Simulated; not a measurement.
# Charge states of W_Ge in Ge₃N₄

W on a Ge site (W_Ge) in Ge₃N₄ (P6₃/m), in a supercell of 56 atoms. The total energies were computed with PBEsol. Formation energies are given with chemical potentials of the pure elements. For Ge that is the Ge-rich limit. Other conditions shift all charge states alike, by an amount that depends on the compounds of W too. The solid line is the lowest formation energy, dotted lines continue each charge state, and the slope is the charge.

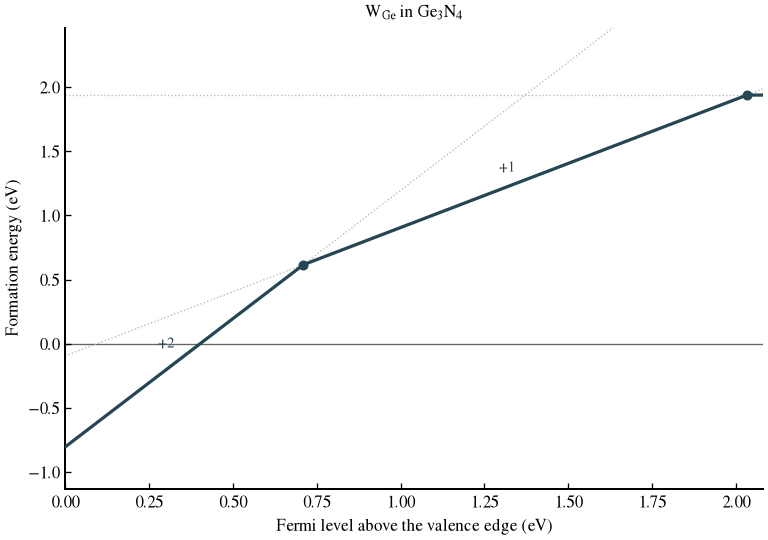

**Which charge state is the lowest with the Fermi level 1.7 eV above the valence edge, and what does the defect cost there?** +1, at 1.61 eV.

**Where is the level ε(+2/+1)?** 0.71 eV above the valence edge, which is 1.37 eV below the conduction edge.

**Does it act as a donor or an acceptor when the Fermi level is in the middle of the gap?** As a donor: it is positively charged.

Levels within about 0.2 eV of a band edge can't be told from shallow ones in a cell of 56 atoms. Where a line runs below zero the crystal would take up the defect until the Fermi level has moved. Charge states from +2 to −1 were run. In charge state −1 carriers would sit in a band of the host, so it is left out. Charged states carry corrections for the periodic images and the potential's zero, of up to 1.32 eV. The gap of 2.08 eV is that of PBEsol, which is as a rule too small; with a hybrid functional levels can move by several tenths of an eV too. The chemical potential of W is that of the pure element; where a compound with the host's elements holds it more firmly, the true limit is lower, which raises all these energies alike and leaves the levels alone. Whether Ge₃N₄ takes this structure at room conditions isn't tested here.

Measured cost of this study's runs, whether or not they are used above, all on 4 threads of Arm Neoverse V1, shared host:

| run | level | formula | atoms | charge | k-mesh | cutoff | runs | wall time |
| --- | --- | --- | --- | --- | --- | --- | --- | --- |
| relaxation of atoms | PBEsol, spin-polarised | Ge23WN32 | 56 | -1 | 1×1×1 | 420 eV | 2 | 3.9 to 6.1 min each |
| relaxation of atoms | PBEsol | Ge23WN32 | 56 | 0 | 1×1×1 | 420 eV | 1 | 2.9 min |
| relaxation of atoms | PBEsol, spin-polarised | Ge23WN32 | 56 | 0 | 1×1×1 | 420 eV | 1 | 3.1 min |
| relaxation of atoms | PBEsol, spin-polarised | Ge23WN32 | 56 | +1 | 1×1×1 | 420 eV | 1 | 3 min |
| relaxation of atoms | PBEsol | Ge23WN32 | 56 | +2 | 1×1×1 | 420 eV | 1 | 86 s |
| relaxation of atoms | PBEsol | Ge3N4 | 28 | 0 | 1×1×2 | 420 eV | 1 | 10 s |
| SCF and bands | PBEsol | Ge3N4 | 14 | 0 | 4×4×9 | 420 eV | 2 | 85 to 90 s each |
| SCF and fields at the nuclei, from a saved state | PBEsol, spin-polarised | Ge23WN32 | 56 | -1 | 2×2×2 | 420 eV | 2 | 2.7 to 2.8 min each |
| SCF, from a saved state | PBEsol | Ge23WN32 | 56 | 0 | 2×2×2 | 420 eV | 5 | 71 to 89 s each |
| SCF and fields at the nuclei, from a saved state | PBEsol, spin-polarised | Ge23WN32 | 56 | 0 | 2×2×2 | 420 eV | 1 | 2.8 min |
| SCF and fields at the nuclei, from a saved state | PBEsol, spin-polarised | Ge23WN32 | 56 | +1 | 2×2×2 | 420 eV | 1 | 2.7 min |
| SCF, from a saved state | PBEsol | Ge23WN32 | 56 | +2 | 2×2×2 | 420 eV | 1 | 65 s |
| SCF | PBEsol | Ge3N4 | 28 | 0 | 2×2×4 | 420 eV | 1 | 18 s |
| place-levels (post-processing) | PBEsol | Ge23WN32 | 56 | 0 | – | – | 1 | 0.66 s |

Each time is that of one step. Some steps read the files of earlier runs, which need not all be listed here.
